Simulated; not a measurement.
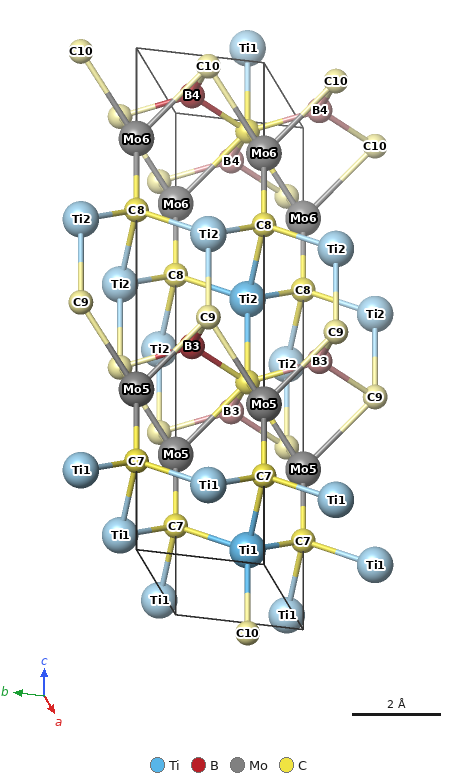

Figure 1. The input geometry (ball-and-stick view of the cell of the calculation, seen at an oblique angle; neighbours outside the cell are drawn fainter; atoms are numbered from 1 in the order of the input).

**Run report: TiMoBC$_{2}$, single-point calculation**

The run: single-point calculation of TiMoBC$_{2}$ (P3m1, 10 atoms in the cell). Method and program: DFT PBE, scalar-relativistic, plane waves, PAW, no spin polarisation.

The structure was made by a generator, so it may or may not be a known phase. Figures and captions count atoms from 1; the log counts them from 0 in places.

### Output
```
Engine: dft, aarch64-unknown-linux-gnu
Pseudopotentials: kind: paw
Pseudopotential: Ti, paw, valence charge 12, recommended cutoff 420 eV (normal), Ti.paw
Pseudopotential: B, paw, valence charge 3, recommended cutoff 420 eV (normal), B.paw
Pseudopotential: Mo, paw, valence charge 14, recommended cutoff 420 eV (normal), Mo.paw
Pseudopotential: C, paw, valence charge 4, recommended cutoff 420 eV (normal), C.paw
Functional definition: PBE
  parameter kappa = 0.804
  parameter beta = 0.06672455060314922
  exchange = pbe_x(kappa = kappa, mu = beta*pi^2/3)
  correlation = pbe_c(beta = beta)
Crystal: 10 atoms, lattice volume = 102.584 Å³
Basis set: ecut = 420 eV, 1965 PW (Γ), exchange–correlation on 40×40×180 points (8 copies of the dense FFT grid, shifted against one another)
Bands: 47, of which v1, the nominal top of the filled ones, is band 37 counted from 1 (36 counted from 0)
Symmetry: 12 space group operations
Space group: P3m1 (ITA 156), of the structure as read, at distance tolerance 4.7e-5 Å
k-points: 38 of 288 (time reversal used)
Non-local potential: Ti, projectors of the file, l = 0: 3, l = 1: 2, l = 2: 3, l = 3: 1
Non-local potential: B, projectors of the file, l = 0: 2, l = 1: 2, l = 2: 1
Non-local potential: Mo, projectors of the file, l = 0: 3, l = 1: 2, l = 2: 2, l = 3: 1
Non-local potential: C, projectors of the file, l = 0: 2, l = 1: 2, l = 2: 1
PAW form: soft (Blöchl's): semilocal exchange-correlation on the pseudo side does not see the compensation charge
PAW one-centre angular grid: Ti, 590 points (default); XC on 64 Gauss nodes
PAW one-centre angular grid: B, 110 points (default); XC on 64 Gauss nodes
PAW one-centre angular grid: Mo, 590 points (default); XC on 64 Gauss nodes
PAW one-centre angular grid: C, 110 points (default); XC on 64 Gauss nodes
Initial density: superposition of atomic densities (neutral atoms: chi_scale 0, normalization atom), corrected by the library's trained network
Initial wavefunctions: pseudopotential atomic-orbital guess
Functional: x = pbe(κ = 0.804, μ = 0.2195149727645171), c = pbe(β = 0.06672455060314922)
SCF iter   1: F=—  HF=-16225.803539 eV  |F-HF|=—  |Δ(HF+E_count)|=         —  Δρ=1.19e-2  dr2=4.70e-1  ethr=1.77e-3  ⟨swp⟩=5.4  Hψ=6477  notcnv=0
preconditioner: auto → Kerker (q_TF=auto, 2.584 Å⁻¹)  [metal: Δε(μ)=0.012 eV  Ē_g=7.315 eV  σ=0.200 eV  W_gap=0.03  n_scr=28 (ndim 8)  ℏωp=23.8 eV  f_vac=0.000  D(μ)=6.00/eV (n_scr^D=66)]
SCF iter   2: F=—  HF=-16225.783081 eV  |F-HF|=—  |Δ(HF+E_count)|=   2.05e-2  Δρ=6.12e-3  dr2=1.43e-1  ethr=6.35e-4  ⟨swp⟩=1.0  Hψ=2090  notcnv=0  defer=1
SCF iter   3: F=—  HF=-16225.773926 eV  |F-HF|=—  |Δ(HF+E_count)|=   9.15e-3  Δρ=8.38e-4  dr2=2.61e-3  ethr=1.93e-4  ⟨swp⟩=1.5  Hψ=1740  notcnv=0  defer=1
SCF iter   4: F=—  HF=-16225.773712 eV  |F-HF|=—  |Δ(HF+E_count)|=   2.14e-4  Δρ=2.99e-4  dr2=2.06e-4  ethr=3.52e-6  ⟨swp⟩=2.1  Hψ=2093  notcnv=0  defer=1
SCF iter   5: F=—  HF=-16225.773680 eV  |F-HF|=—  |Δ(HF+E_count)|=   3.16e-5  Δρ=7.67e-5  dr2=1.57e-5  ethr=2.78e-7  ⟨swp⟩=2.1  Hψ=2276  notcnv=0  defer=1
SCF iter   6: F=—  HF=-16225.773658 eV  |F-HF|=—  |Δ(HF+E_count)|=   2.21e-5  Δρ=2.25e-5  dr2=1.70e-6  ethr=2.13e-8  ⟨swp⟩=2.1  Hψ=2424  notcnv=0  defer=1
SCF iter   7: F=—  HF=-16225.773658 eV  |F-HF|=—  |Δ(HF+E_count)|=   2.06e-7  Δρ=5.97e-6  dr2=1.29e-7  ethr=2.30e-9  ⟨swp⟩=2.0  Hψ=2150  notcnv=0  defer=1
SCF iter   8: F=-16225.773658 eV  HF=-16225.773658 eV  |F-HF|=1.68e-9  |Δ(HF+E_count)|=   9.59e-9  Δρ=1.67e-6  dr2=4.38e-9  ethr=1.35e-10  ⟨swp⟩=9.3  Hψ=6433  notcnv=0
SCF 1 converged in 8 iterations: F = -16225.773658 eV  dr2 = 4.38e-9
  greatest PAW one-centre occupation: 0.999 electrons in one spin orbital (limit 2), on the Ti atom at site 1 (counted from 0), in its partial waves of l = 0
```

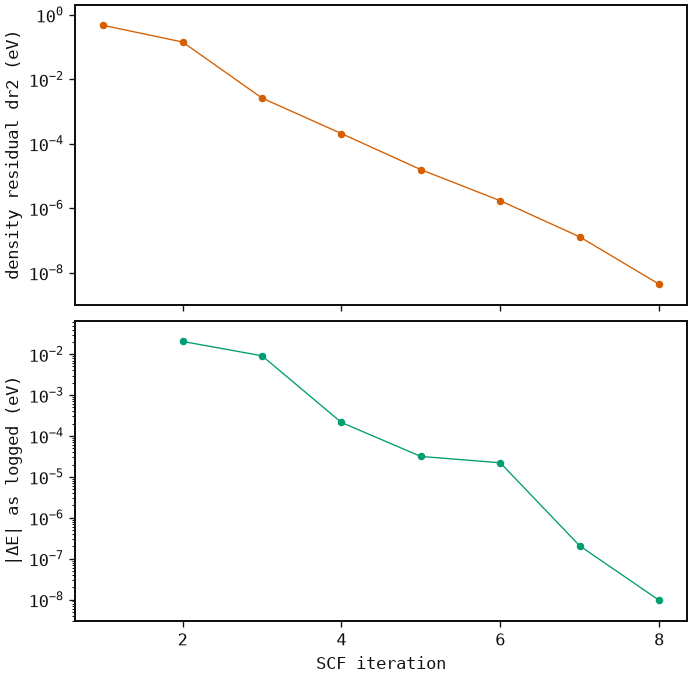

Figure 2. Convergence of the self-consistent field: density residual dr2 and size of the energy change against the SCF iteration. The residual falls at every step.

```
SCF converged after 8 iterations
Free energy (F): -16225.773658 eV
Harris-Foulkes:  -16225.773658 eV  (|F-HF|=1.68e-9)
Internal energy: -16225.655821 eV  (E = F + TS)
E sigma→0 (E₀):  -16225.714740 eV
Entropy (-TS):   -0.117837 eV (-11.784 meV/atom)
Fermi energy:    15.421000 eV
--- Per-component energies (eV) ---
  E_band       = -387.839813
  E_kinetic    = 1886.250007
  E_local      = -3924.017392  (includes V_loc(G=0)·N_el)
  E_nonlocal   = 428.844423
  E_hartree    = 1450.545826
  E_xc         = -820.804085
  E_vxc        = -1019.949978  (∫ρ·V_xc dr)
  E_paw        = -9050.523621  (= ΣΔE_a)
  E_vpaw       = -660.059202  (= ΣTr[D̂ρ^β])
  E_aug_tail   = 0.000322  (compensation charges beyond the density's cutoff)
  E_ewald      = -6195.951301
  E_smearing   = -0.117837  (= −TS)
  E_closure    = 0.000000  (closes the sum)
  Σ components = -16225.773658   (vs F -16225.773658, Δ=0.00e0)
--- Forces (eV/Å), atoms counted from 1 ---
  atom   1  Ti     0.00000000     0.00000000    -0.03410866
  atom   2  Ti     0.00000000     0.00000000    -0.03410866
  atom   3  B     -0.00000000     0.00000000    -0.00389579
  atom   4  B      0.00000000     0.00000000    -0.00389579
  atom   5  Mo    -0.00000000     0.00000000     0.01067501
  atom   6  Mo    -0.00000000     0.00000000     0.01067501
  atom   7  C      0.00000000    -0.00000000     0.01621192
  atom   8  C      0.00000000    -0.00000000     0.01621192
  atom   9  C      0.00000000    -0.00000000     0.01116070
  atom  10  C      0.00000000    -0.00000000     0.01116070
  max |Σ_I F_I| component: 8.63e-5 eV/Å
--- Stress (GPa, compression-positive) ---
        0.013698       0.000000      -0.000000
       -0.000000       0.013698      -0.000000
       -0.000000      -0.000000       0.121170
  P = ⅓ Tr σ = 0.0495 GPa (0.495 kbar)
--- Band table (eV; the first three rows and the last of 38) ---
  k-point 0: bands = ["-46.1541", "-46.1541", "-41.1551", "-41.1551", "-20.5490", "-20.5479", "-19.8376", "-19.8376", "-19.8376", "-19.8376", "-17.5686", "-17.5664", "-17.2272", "-17.2272", "-17.2272", "-17.2272", "-0.2277", "-0.1424", "3.9137", "4.2477", "7.8598", "8.2892", "10.4473", "10.4948", "11.7472", "11.7472", "11.7849", "11.7849", "12.2604", "12.5062", "12.9435", "12.9435", "13.0826", "13.0826", "15.0217", "15.0217", "15.0649", "15.0649", "15.5335", "15.5335", "15.9512", "15.9512", "17.3423", "17.3423", "17.5184", "17.5184", "17.6558"]
  k-point 1: bands = ["-46.1541", "-46.1541", "-41.1551", "-41.1551", "-20.5485", "-20.5485", "-19.8376", "-19.8376", "-19.8376", "-19.8376", "-17.5675", "-17.5675", "-17.2272", "-17.2272", "-17.2272", "-17.2272", "-0.1859", "-0.1859", "4.0752", "4.0752", "8.0784", "8.0784", "10.4694", "10.4694", "11.7654", "11.7654", "11.7654", "11.7654", "12.3860", "12.3860", "13.0126", "13.0126", "13.0126", "13.0126", "15.0267", "15.0267", "15.0267", "15.0267", "15.7545", "15.7545", "15.7545", "15.7545", "17.4326", "17.4326", "17.4326", "17.4326", "17.9079"]
  k-point 2: bands = ["-46.1486", "-46.1486", "-41.1503", "-41.1503", "-20.5414", "-20.5404", "-19.8822", "-19.8821", "-19.8478", "-19.8478", "-17.5630", "-17.5609", "-17.2629", "-17.2628", "-17.2352", "-17.2352", "-0.1173", "-0.0375", "4.0217", "4.3316", "8.0069", "8.3935", "10.5315", "10.5447", "11.2106", "11.3080", "11.5918", "11.6291", "12.2337", "12.2993", "12.8074", "12.9898", "13.1232", "13.2590", "14.6513", "14.7030", "14.9526", "14.9962", "15.7218", "15.8979", "16.0163", "16.1511", "17.3014", "17.3181", "17.3921", "17.4819", "17.8626"]
  k-point 37: bands = ["-46.0611", "-46.0611", "-41.0733", "-41.0733", "-20.4184", "-20.4184", "-20.2919", "-20.2919", "-20.2831", "-20.2831", "-17.6188", "-17.6188", "-17.5571", "-17.5571", "-17.4674", "-17.4674", "2.9856", "2.9856", "5.7025", "5.7025", "5.8144", "5.8144", "7.4807", "7.4807", "10.7857", "10.7857", "10.7858", "10.7858", "11.9697", "11.9697", "12.2589", "12.2589", "12.3388", "12.3388", "14.6083", "14.6083", "15.8877", "15.8877", "16.0814", "16.0814", "16.4199", "16.4199", "17.9198", "17.9198", "18.7582", "18.7582", "19.2250"]
```

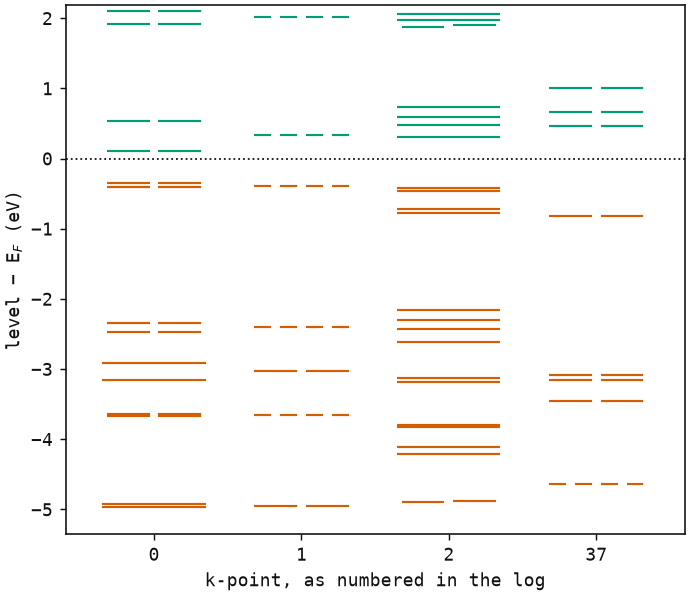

Figure 3. Kohn–Sham levels near the Fermi level (dotted) at the few k-points that the log prints; levels within 0.02 eV of each other stand side by side. The system is metallic on the full mesh.

This output came from the following input.

### The input
```yaml
crystal:
  lattice:
    - [2.9738244048, 0.0, 0.0]
    - [-1.4869122024, 2.575407481, 0.0]
    - [0.0, 0.0, 13.394301995]
  atoms:
    - { symbol: Ti, position: [0.6666666667, 0.3333333333, 0.1053370375] }
    - { symbol: Ti, position: [0.6666666667, 0.3333333333, 0.6053370375] }
    - { symbol: B, position: [0.3333333333, 0.6666666667, 0.4583840215] }
    - { symbol: B, position: [0.3333333333, 0.6666666667, 0.9583840215] }
    - { symbol: Mo, position: [1.0, 1.0, 0.319413823] }
    - { symbol: Mo, position: [1.0, 1.0, 0.819413823] }
    - { symbol: C, position: [1.0, 1.0, 0.1769115301] }
    - { symbol: C, position: [1.0, 1.0, 0.6769115301] }
    - { symbol: C, position: [0.6666666667, 0.3333333333, 0.4399536029] }
    - { symbol: C, position: [0.6666666667, 0.3333333333, 0.9399536029] }
basis:
  ecutwfc: 420
kpoints:
  mp_grid: { grid: [12, 12, 2] }
hamiltonian:
  xc: pbe
scf:
  occupations: { method: gaussian, width: 0.2 }
  lower_state_search: "off"
output:
  forces: true
  stress: true
  eigenvalues: true
```

Command:
```bash
dft run input.yaml --threads 1 --pin off --max-ram 2560MiB --backend cpu --events-out ev --progress --plain --runs-dir out
```

### Results in brief

| quantity | value |
| --- | --- |
| outcome | converged |
| space group (tolerance 0.01 Å) | P3m1 (156) |
| electrons treated | 74 |
| free energy | −16225.7737 eV |
| Fermi energy | 15.421 eV |
| gap on the k-point mesh | none (metallic) |
| pressure | 0.05 GPa |
| largest force (length of the vector) | 0.034 eV/Å |
| hardware | 1 thread of Arm Neoverse V2, 24 GiB of memory available, shared host |
| wall time | 15 s |
| peak memory | 0.42 GiB |
